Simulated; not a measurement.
**CH2Si+ (doublet): correlated methods under varied settings**

What do other methods and options give for CH2Si+ (doublet) at this geometry, and how long do they take?

Computed with an electronic-structure code, Gaussian basis. Level: the settings change from run to run.

15 further runs of the same task are left out: 7 that didn't finish, 8 set aside as unsound or not needed.

## 1. The system

The geometry is a PBE0/def2-TZVP stationary point (not a proven minimum) of the parent state, kept for this charge and spin.

4 atoms, charge 1, spin multiplicity 2.

Atoms are counted from 1 here; the program's logs count them from 0.

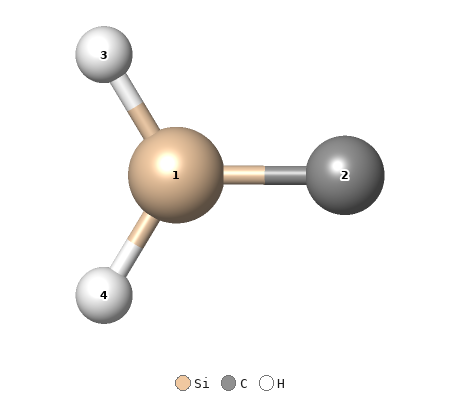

The structure; silicon light orange, carbon grey, hydrogen white; atoms are numbered from 1 in the order of the file.

## 2. MP2 on ROHF/6-31G*

The input, in.yaml:

```yaml
crystal:
  periodic: [false, false, false]
  atoms:
    - {symbol: Si, position_ang: [0.000000, 0.000000, 0.469659]}
    - {symbol: C, position_ang: [0.000000, 0.000000, -1.304890]}
    - {symbol: H, position_ang: [0.000000, 1.271280, 1.231239]}
    - {symbol: H, position_ang: [0.000000, -1.271280, 1.231239]}
basis:
  gaussian: {orbitals: "6-31G*"}
total_charge: 1
magnetization: {spin_polarized: false, initial_magnetization: 1}
correlation: {method: mp2, electrons: all}
```

The run is started by

```bash
$ dft run in.yaml --threads 1 --pin off --events-out ev --progress --plain --max-ram 2393MiB
```

Standard output:

```text
Functional definition: HF
  name "HF"
  cite "Fock, Z. Phys. 61, 126 (1930) doi:10.1007/BF01340294"
  parent pbe
  exchange = exact_x
  correlation = 0
373 factors; integrals over basis functions are off by at most 8.5e-4 eV
mean field evaluation 1: about -8909.1015 eV, gradient 1.2e1 eV
mean field evaluation 2: about -8909.1297 eV, gradient 1.2e1 eV
mean field evaluation 4: about -8910.0578 eV, gradient 2.0e0 eV
mean field evaluation 8: about -8910.0786 eV, gradient 1.2e-1 eV
mean field evaluation 16: about -8908.5399 eV, gradient 7.0e0 eV
mean field evaluation 32: about -8909.3166 eV, gradient 1.2e-6 eV
mean field evaluation 64: about -8909.9185 eV, gradient 1.9e0 eV
mean field -8910.07885276 eV, -327.4393583707 hartree, gradient 2.5e-6 eV, S^2 0.750000; 11 other end points of the search recorded, 0 dependent functions left out
mean field evaluation 96: about -8910.1398 eV, gradient 1.8e-3 eV
unrestricted determinant -8910.67255900 eV, -327.4611766724 hartree, S^2 1.4846
reference -8910.07885276 eV, -327.4393583707 hartree; 11, 10 occupied and 27, 28 virtual orbitals, 373 factors
second order -4.09265393 eV of doubles, -0.04231582 eV of singles
Total energy: -8914.21382252 eV, -327.5913157064 hartree
```

It took 0.66 s on 1 thread of Arm Neoverse V1, shared host.

## 3. BCCD on ROHF/cc-pVDZ

in.yaml: that of step 2 with these lines changed.

```diff
@@ -8,5 +8,5 @@
 basis:
-  gaussian: {orbitals: "6-31G*"}
+  gaussian: {orbitals: cc-pVDZ}
 total_charge: 1
 magnetization: {spin_polarized: false, initial_magnetization: 1}
-correlation: {method: mp2, electrons: all}
+correlation: {method: bccd, electrons: outside_noble_gas, diis_vectors: 4}
```

The command is unchanged.

Standard output, shortened:

```text
Functional definition: HF
  name "HF"
  cite "Fock, Z. Phys. 61, 126 (1930) doi:10.1007/BF01340294"
  parent pbe
[...]
402 factors; integrals over basis functions are off by at most 1.2e-3 eV
[...]
mean field -8910.66088763 eV, -327.4607477574 hartree, gradient 1.1e-6 eV, S^2 0.750000; 13 other end points of the search recorded, 0 dependent functions left out
[...]
determinant -8910.66088763 eV, -327.4607477574 hartree, with singles and doubles -8915.96358856 eV, -327.6556184223 hartree
determinant -8909.90168882 eV, -327.4328477157 hartree, with singles and doubles -8915.36476560 eV, -327.6336120845 hartree
determinant -8909.85055686 eV, -327.4309686511 hartree, with singles and doubles -8915.00259614 eV, -327.6203026023 hartree
determinant -8908.10475040 eV, -327.3668114471 hartree, with singles and doubles -8913.10098112 eV, -327.5504195392 hartree
determinant -8907.28551592 eV, -327.3367051350 hartree, with singles and doubles -8913.24431618 eV, -327.5556870055 hartree
unrestricted determinant -8911.23876071 eV, -327.4819842016 hartree, S^2 1.4795
6 core orbitals not correlated: weight in the atoms' cores, before any rotation towards them, 1.000 or more for the frozen orbitals, at most 0.000 for the correlated occupied ones
reference -8910.66088763 eV, -327.4607477574 hartree; 5, 4 occupied and 31, 32 virtual orbitals, 402 factors
second order -4.04417945 eV of doubles, -0.04584354 eV of singles
cycle   1  -5.29719660 eV  change    5.5e-3 eV  update   7.1e-3
[...]
cycle  10  -5.29519377 eV  change   -1.6e-6 eV  update   5.5e-6
Total energy: -8915.95608140 eV, -327.6553425393 hartree
```

Run time: 3.8 s. Hardware: 1 thread of Arm Neoverse V1, shared host.

From the report: correlation -5.2952 eV; largest double amplitude 0.11.

## 4. CCSD on ROHF/cc-pVDZ

in.yaml: that of step 3 with these lines changed.

```diff
@@ -11,2 +11,3 @@
 magnetization: {spin_polarized: false, initial_magnetization: 1}
-correlation: {method: bccd, electrons: outside_noble_gas, diis_vectors: 4}
+correlation: {method: ccsd, electrons: valence}
+scf: {omitted_lower_state_checks: [cluster_reference]}
```

The command is unchanged.

Standard output, shortened:

```text
Functional definition: HF
  name "HF"
  cite "Fock, Z. Phys. 61, 126 (1930) doi:10.1007/BF01340294"
  parent pbe
[...]
402 factors; integrals over basis functions are off by at most 1.2e-3 eV
[...]
mean field -8910.66088763 eV, -327.4607477574 hartree, gradient 1.1e-6 eV, S^2 0.750000; 11 other end points of the search recorded, 0 dependent functions left out
6 core orbitals not correlated: weight in the atoms' cores, before any rotation towards them, 1.000 or more for the frozen orbitals, at most 0.000 for the correlated occupied ones
reference -8910.66088763 eV, -327.4607477574 hartree; 5, 4 occupied and 31, 32 virtual orbitals, 402 factors
second order -4.04417945 eV of doubles, -0.04584354 eV of singles
cycle   1  -4.88172369 eV  change   -7.9e-1 eV  update   7.8e-2
[...]
cycle  12  -5.30460413 eV  change   -8.3e-7 eV  update   7.8e-6
Total energy: -8915.96549175 eV, -327.6556883635 hartree
Checks for a lower state left out: cluster_reference
```

It took 0.9 s on 1 thread of Arm Neoverse V1, shared host.

From the report: correlation -5.3046 eV; T1 0.026; largest double amplitude 0.11.

## 5. BCCD(T) on ROHF/def2-SVP

in.yaml: that of step 4 with these lines changed.

```diff
@@ -8,6 +8,5 @@
 basis:
-  gaussian: {orbitals: cc-pVDZ}
+  gaussian: {orbitals: def2-SVP}
 total_charge: 1
 magnetization: {spin_polarized: false, initial_magnetization: 1}
-correlation: {method: ccsd, electrons: valence}
-scf: {omitted_lower_state_checks: [cluster_reference]}
+correlation: {method: bccd_t, electrons: all}
```

Same command.

Standard output, shortened:

```text
Functional definition: HF
  name "HF"
  cite "Fock, Z. Phys. 61, 126 (1930) doi:10.1007/BF01340294"
  parent pbe
[...]
414 factors; integrals over basis functions are off by at most 1.1e-3 eV
[...]
mean field -8907.02804639 eV, -327.3272433045 hartree, gradient 2.9e-6 eV, S^2 0.750000; 14 other end points of the search recorded, 0 dependent functions left out
[...]
determinant -8907.02804639 eV, -327.3272433045 hartree, with singles and doubles -8912.56634405 eV, -327.5307719893 hartree
determinant -8906.39501235 eV, -327.3039797324 hartree, with singles and doubles -8912.06808688 eV, -327.5124613762 hartree
determinant -8906.25243465 eV, -327.2987400987 hartree, with singles and doubles -8911.63959618 eV, -327.4967146332 hartree
determinant -8904.66894924 eV, -327.2405480831 hartree, with singles and doubles -8909.87490609 eV, -327.4318634685 hartree
determinant -8903.83001864 eV, -327.2097179522 hartree, with singles and doubles -8909.99444021 eV, -327.4362562667 hartree
determinant -8907.02804639 eV, -327.3272433045 hartree, with singles and doubles -8912.56862126 eV, -327.5308556753 hartree
determinant -8906.39501235 eV, -327.3039797324 hartree, with singles and doubles -8912.07123929 eV, -327.5125772250 hartree
[...]
unrestricted determinant -8907.67537907 eV, -327.3510323416 hartree, S^2 1.5103
reference -8907.02804639 eV, -327.3272433045 hartree; 11, 10 occupied and 31, 32 virtual orbitals, 414 factors
second order -4.33377612 eV of doubles, -0.04269233 eV of singles
cycle   1  -5.53323106 eV  change    7.3e-3 eV  update   7.0e-3
[...]
cycle   8  -5.53010933 eV  change   -7.5e-6 eV  update   1.3e-5
perturbative correction -0.18467569 eV, -0.0067867063 hartree
Total energy: -8912.74283141 eV, -327.5372577801 hartree
```

It took 11 s on 1 thread of Arm Neoverse V1, shared host.

From the report: correlation -5.7148 eV; largest double amplitude 0.12.

## 6. CCSDT(Q)/B on ROHF/6-31G

in.yaml: that of step 5 with these lines changed.

```diff
@@ -8,5 +8,5 @@
 basis:
-  gaussian: {orbitals: def2-SVP}
+  gaussian: {orbitals: 6-31G}
 total_charge: 1
 magnetization: {spin_polarized: false, initial_magnetization: 1}
-correlation: {method: bccd_t, electrons: all}
+correlation: {method: ccsdt_q_b, electrons: valence}
```

The command is unchanged.

Standard output, shortened:

```text
Functional definition: HF
  name "HF"
  cite "Fock, Z. Phys. 61, 126 (1930) doi:10.1007/BF01340294"
  parent pbe
[...]
576 factors; integrals over basis functions are off by at most 1.0e-7 eV
[...]
mean field -8908.44261183 eV, -327.3792276255 hartree, gradient 2.5e-6 eV, S^2 0.750000; 14 other end points of the search recorded, 0 dependent functions left out
[...]
determinant -8908.44261183 eV, -327.3792276255 hartree, with singles and doubles -8911.86504468 eV, -327.5049997130 hartree
determinant -8907.83285770 eV, -327.3568195746 hartree, with singles and doubles -8911.59748697 eV, -327.4951671484 hartree
determinant -8907.56928365 eV, -327.3471334067 hartree, with singles and doubles -8910.72127609 eV, -327.4629669924 hartree
determinant -8905.69972111 eV, -327.2784282508 hartree, with singles and doubles -8908.64342188 eV, -327.3866072588 hartree
determinant -8905.18459017 eV, -327.2594975378 hartree, with singles and doubles -8909.34173717 eV, -327.4122698724 hartree
determinant -8908.44261183 eV, -327.3792276255 hartree, with singles and doubles -8911.86612087 eV, -327.5050392621 hartree
determinant -8907.83285770 eV, -327.3568195746 hartree, with singles and doubles -8911.60444992 eV, -327.4954230320 hartree
unrestricted determinant -8908.94203355 eV, -327.3975810353 hartree, S^2 1.4491
6 core orbitals not correlated: weight in the atoms' cores, before any rotation towards them, 1.000 or more for the frozen orbitals, at most 0.000 for the correlated occupied ones
reference -8908.44261183 eV, -327.3792276255 hartree; 5, 4 occupied and 15, 16 virtual orbitals, 576 factors
second order -2.41104333 eV of doubles, -0.00868609 eV of singles
cycle   1  -2.98810903 eV  change   -5.7e-1 eV  update   8.4e-2
[...]
cycle  19  -3.54543021 eV  change    5.9e-7 eV  update   7.8e-7
perturbative correction -0.00553452 eV, -0.0002033898 hartree
Total energy: -8911.99357656 eV, -327.5097231722 hartree
```

Wall time 5.5 s (1 thread of Arm Neoverse V1, shared host).

From the report: correlation -3.5510 eV; T1 0.033; largest double amplitude 0.14.

## 7. CCSD on ROHF/cc-pVDZ

in.yaml: that of step 6 with these lines changed.

```diff
@@ -8,5 +8,6 @@
 basis:
-  gaussian: {orbitals: 6-31G}
+  gaussian: {orbitals: cc-pVDZ}
 total_charge: 1
 magnetization: {spin_polarized: false, initial_magnetization: 1}
-correlation: {method: ccsdt_q_b, electrons: valence}
+hamiltonian: {pseudopotentials: {relativity: scalar}}
+correlation: {method: ccsd, electrons: outside_noble_gas, diis_vectors: 1}
```

Same command.

Standard output, shortened:

```text
Functional definition: HF
  name "HF"
  cite "Fock, Z. Phys. 61, 126 (1930) doi:10.1007/BF01340294"
  parent pbe
[...]
402 factors; integrals over basis functions are off by at most 1.2e-3 eV
[...]
mean field -8925.81426594 eV, -328.0176241391 hartree, gradient 1.4e-6 eV, S^2 0.750000; 13 other end points of the search recorded, 0 dependent functions left out
[...]
determinant -8925.81426594 eV, -328.0176241391 hartree, with singles and doubles -8931.11956726 eV, -328.2125903665 hartree
determinant -8925.04264725 eV, -327.9892676754 hartree, with singles and doubles -8930.51029020 eV, -328.1901998474 hartree
determinant -8925.00560189 eV, -327.9879062833 hartree, with singles and doubles -8930.15973984 eV, -328.1773173596 hartree
determinant -8923.24558424 eV, -327.9232268278 hartree, with singles and doubles -8928.24588439 eV, -328.1069844688 hartree
determinant -8922.42249355 eV, -327.8929788027 hartree, with singles and doubles -8928.38668849 eV, -328.1121589240 hartree
unrestricted determinant -8926.38727000 eV, -328.0386816500 hartree, S^2 1.4771
6 core orbitals not correlated: weight in the atoms' cores, before any rotation towards them, 1.000 or more for the frozen orbitals, at most 0.000 for the correlated occupied ones
reference -8925.81426594 eV, -328.0176241391 hartree; 5, 4 occupied and 31, 32 virtual orbitals, 402 factors
second order -4.04668152 eV of doubles, -0.04592112 eV of singles
cycle   1  -5.30561972 eV  change   -3.2e-4 eV  update   1.7e-3
[...]
cycle  15  -5.30716804 eV  change   -2.9e-6 eV  update   3.6e-6
Total energy: -8931.12143398 eV, -328.2126589671 hartree
Relativity: scalar
```

Run time: 3.7 s. Hardware: 1 thread of Arm Neoverse V1, shared host.

From the report: correlation -5.3072 eV; T1 0.026; largest double amplitude 0.11.

## 8. NEVPT2(1,6)/def2-SVP

in.yaml: that of step 7 with these lines changed.

```diff
@@ -8,6 +8,6 @@
 basis:
-  gaussian: {orbitals: cc-pVDZ}
+  gaussian: {orbitals: def2-SVP}
 total_charge: 1
 magnetization: {spin_polarized: false, initial_magnetization: 1}
-hamiltonian: {pseudopotentials: {relativity: scalar}}
-correlation: {method: ccsd, electrons: outside_noble_gas, diis_vectors: 1}
+correlation: {method: sc_nevpt2, electrons: valence, active_space: {window: {electrons: 1, orbitals: 6}, states: [{multiplicity: 2, weights: [1, 1, 1, 1]}]}}
+accuracy: high
```

The command is unchanged.

Standard output, shortened:

```text
Functional definition: HF
  name "HF"
  cite "Fock, Z. Phys. 61, 126 (1930) doi:10.1007/BF01340294"
  parent pbe
[...]
828 factors; integrals over basis functions are off by at most 3.7e-9 eV
[...]
mean field -8907.02807101 eV, -327.3272442093 hartree, gradient 1.6e-8 eV, S^2 0.750000; 10 other end points of the search recorded, 0 dependent functions left out
reference -8907.02807101 eV, -327.3272442093 hartree; 11, 10 occupied and 31, 32 virtual orbitals, 828 factors
state -8906.90939095 eV, -327.3228827973 hartree
state -8905.95743196 eV, -327.2878989498 hartree
state -8901.31627938 eV, -327.1173397385 hartree
state -8898.94081067 eV, -327.0300428732 hartree
state -8906.90939095 eV, -327.3228827973 hartree; corrected -8911.16511241 eV, -327.4792776765 hartree
state -8905.95743196 eV, -327.2878989498 hartree; corrected -8910.16034561 eV, -327.4423531777 hartree
state -8901.31627938 eV, -327.1173397385 hartree; corrected -8906.05374266 eV, -327.2914383025 hartree
state -8898.94081067 eV, -327.0300428732 hartree; corrected -8903.19056440 eV, -327.1862184422 hartree
WARN: 2 active orbitals are nearly empty or full. The corrections depend on them more than the energy does, and are more stable in an active space without them
Total energy: -8907.64244127 eV, -327.3498218997 hartree
```

Run time: 2 s. Hardware: 1 thread of Arm Neoverse V1, shared host.

From the report: 2 determinants; active occupations (of the averaged states) 0.25, 0.25, 0.25, 0.25, 0.00, 0.00. The report marks this result as in doubt.

## 9. MRCISD+Q(relaxed)(5,7)/6-31G

The input, in.yaml:

```yaml
crystal:
  periodic: [false, false, false]
  atoms:
    - {symbol: Si, position_ang: [0.000000, 0.000000, 0.469659]}
    - {symbol: C, position_ang: [0.000000, 0.000000, -1.304890]}
    - {symbol: H, position_ang: [0.000000, 1.271280, 1.231239]}
    - {symbol: H, position_ang: [0.000000, -1.271280, 1.231239]}
basis:
  gaussian: {orbitals: 6-31G}
total_charge: 1
magnetization: {spin_polarized: false, initial_magnetization: 1}
correlation: {method: fic_mrcisd_q_relaxed, electrons: outside_noble_gas, active_space: {window: {electrons: 5, orbitals: 7}}}
accuracy: high
```

Launched as before.

Standard output, shortened:

```text
Functional definition: HF
  name "HF"
  cite "Fock, Z. Phys. 61, 126 (1930) doi:10.1007/BF01340294"
  parent pbe
[...]
597 factors; integrals over basis functions are off by at most 3.9e-9 eV
[...]
mean field -8908.44261186 eV, -327.3792276265 hartree, gradient 2.3e-8 eV, S^2 0.750000; 12 other end points of the search recorded, 0 dependent functions left out
reference -8908.44261186 eV, -327.3792276265 hartree; 11, 10 occupied and 15, 16 virtual orbitals, 597 factors
state -8910.28097962 eV, -327.4467863957 hartree
contracted CI cycle   1: correlation 0.00000000 eV, 0.0000000000 hartree, residual 8.24e0 eV
contracted CI cycle   2: correlation -1.50763937 eV, -0.0554047251 hartree, residual 1.99e0 eV
contracted CI cycle   3: correlation -1.60865267 eV, -0.0591168954 hartree, residual 8.21e-1 eV
[...]
contracted CI cycle  10: correlation -1.62930526 eV, -0.0598758639 hartree, residual 3.58e-3 eV
contracted CI cycle  11: correlation -1.62930556 eV, -0.0598758748 hartree, residual 1.54e-3 eV
contracted CI cycle  12: correlation -1.62930561 eV, -0.0598758769 hartree, residual 6.14e-4 eV
contracted CI cycle  13: correlation -1.62930562 eV, -0.0598758772 hartree, residual 2.44e-4 eV
contracted CI cycle  14: correlation -1.62930562 eV, -0.0598758773 hartree, residual 1.03e-4 eV
contracted CI cycle  15: correlation -1.62930562 eV, -0.0598758773 hartree, residual 4.11e-5 eV
contracted CI cycle  16: correlation -1.62930562 eV, -0.0598758773 hartree, residual 1.88e-5 eV
contracted CI cycle  17: correlation -1.62930562 eV, -0.0598758773 hartree, residual 1.03e-5 eV
contracted CI cycle  18: correlation -1.62930562 eV, -0.0598758773 hartree, residual 4.17e-6 eV
state -8910.28097962 eV, -327.4467863957 hartree; corrected -8911.99667610 eV, -327.5098370783 hartree
Total energy: -8911.99667610 eV, -327.5098370783 hartree
```

Run time: 3.9 s. Hardware: 1 thread of Arm Neoverse V1, shared host.

From the report: 194 determinants; active occupations 1.97, 1.91, 0.99, 0.07, 0.03, 0.02, 0.01.

## 10. BCCD/6-31++G**

The input, in.yaml:

```yaml
crystal:
  periodic: [false, false, false]
  atoms:
    - {symbol: Si, position_ang: [0.000000, 0.000000, 0.469659]}
    - {symbol: C, position_ang: [0.000000, 0.000000, -1.304890]}
    - {symbol: H, position_ang: [0.000000, 1.271280, 1.231239]}
    - {symbol: H, position_ang: [0.000000, -1.271280, 1.231239]}
basis:
  gaussian: {orbitals: "6-31++G**"}
total_charge: 1
magnetization: {spin_polarized: true, initial_magnetization: 1}
hamiltonian: {xc: {name: PBE0}}
correlation: {method: bccd, electrons: valence, diis_vectors: 12}
output: {forces: true}
```

Same command.

Standard output, shortened:

```text
Functional definition: PBE0
  name "PBE0"
  cite "Adamo & Barone, J. Chem. Phys. 110, 6158 (1999) doi:10.1063/1.478522"
  cite "Perdew, Burke & Ernzerhof, Phys. Rev. Lett. 77, 3865 (1996) doi:10.1103/PhysRevLett.77.3865"
  parent pbe
[...]
472 factors; integrals over basis functions are off by at most 1.2e-3 eV
[...]
mean field -8926.63974241 eV, -328.0479598398 hartree, gradient 2.0e-6 eV, S^2 1.366266; 10 other end points of the search recorded, 0 dependent functions left out
6 core orbitals not correlated: weight in the atoms' cores, before any rotation towards them, 1.000 or more for the frozen orbitals, at most 0.000 for the correlated occupied ones
reference -8910.38694858 eV, -327.4506806832 hartree; 5, 4 occupied and 43, 44 virtual orbitals, 472 factors
second order -3.99415602 eV of doubles, -0.21100537 eV of singles
cycle   1  -4.71616866 eV  change   -5.1e-1 eV  update   6.1e-2
[...]
cycle  28  -5.04146368 eV  change   -2.9e-7 eV  update   1.6e-7
WARN: the results are in doubt because among natural orbitals the method converges to other amplitudes
[...]
WARN: the results are in doubt because the forces break the atoms' symmetry
Total energy: -8915.42841226 eV, -327.6359510562 hartree
Atom 0 at     0.000000     0.000000     0.469659 Å, force    -0.000000    -0.016627     2.571599 eV/Å
Atom 1 at     0.000000     0.000000    -1.304890 Å, force    -0.000000    -0.004796    -1.867172 eV/Å
Atom 2 at     0.000000     1.271280     1.231239 Å, force    -0.000000    -0.185332    -0.342450 eV/Å
Atom 3 at     0.000000    -1.271280     1.231239 Å, force    -0.000000     0.206754    -0.361978 eV/Å
Dipole moment:     0.000000     0.006389     0.348699 e Å
In doubt: the forces break the atoms' symmetry
In doubt: among natural orbitals the method converges to other amplitudes
```

It took 18 s on 1 thread of Arm Neoverse V1, shared host.

From the report: ⟨S²⟩ of the determinant 1.366 (pure doublet: 0.75); correlation -5.0415 eV; largest double amplitude 0.14. The determinant is far from a pure spin state, so its energy mixes those of several spin states (harmless only where they are near-degenerate, as at dissociation). Mind the lines of doubt at the end of the log.

## 11. The runs in one table

Where basis and cores are those of an earlier UCCSDT(Q)/cc-pVDZ run (-8916.1775 eV), and the state is the same kind, the miss against it is given. † marks a result that the program doubts.

```
                                          level         correlated  functions  energy (eV)  from UCCSDT(Q) (meV)    time
                             MP2 on ROHF/6-31G*                all         38   -8914.2138                        0.66 s
                           BCCD on ROHF/cc-pVDZ  outside noble gas         42   -8915.9561                 221.4   3.8 s
                           CCSD on ROHF/cc-pVDZ            valence         42   -8915.9655                 212.0   0.9 s
                       BCCD(T) on ROHF/def2-SVP                all         42   -8912.7428                          11 s
                       CCSDT(Q)/B on ROHF/6-31G            valence         26   -8911.9936                         5.5 s
          CCSD on ROHF/cc-pVDZ (relativity set)  outside noble gas         42   -8931.1214                         3.7 s
NEVPT2(1,6)/def2-SVP (mean of several states) †            valence         42   -8907.6424                           2 s
                   MRCISD+Q(relaxed)(5,7)/6-31G  outside noble gas         26   -8911.9967                         3.9 s
            BCCD/6-31++G** (on PBE0 orbitals) †            valence         54   -8915.4284                          18 s
```

## 12. Summary of results

| quantity | value |
| --- | --- |
| runs | 9 |
| quickest | MP2 on ROHF/6-31G*, 0.66 s |
| slowest | BCCD/6-31++G** (on PBE0 orbitals) †, 18 s |

In words: Total energies in different bases, with other cores or another treatment of relativity can't be set against each other. BCCD/6-31++G** (on PBE0 orbitals) † took 27 times as long as MP2 on ROHF/6-31G*; the jobs differ in more than the method. Among the correlated runs with a miss given, it spans +212 to +221 meV.
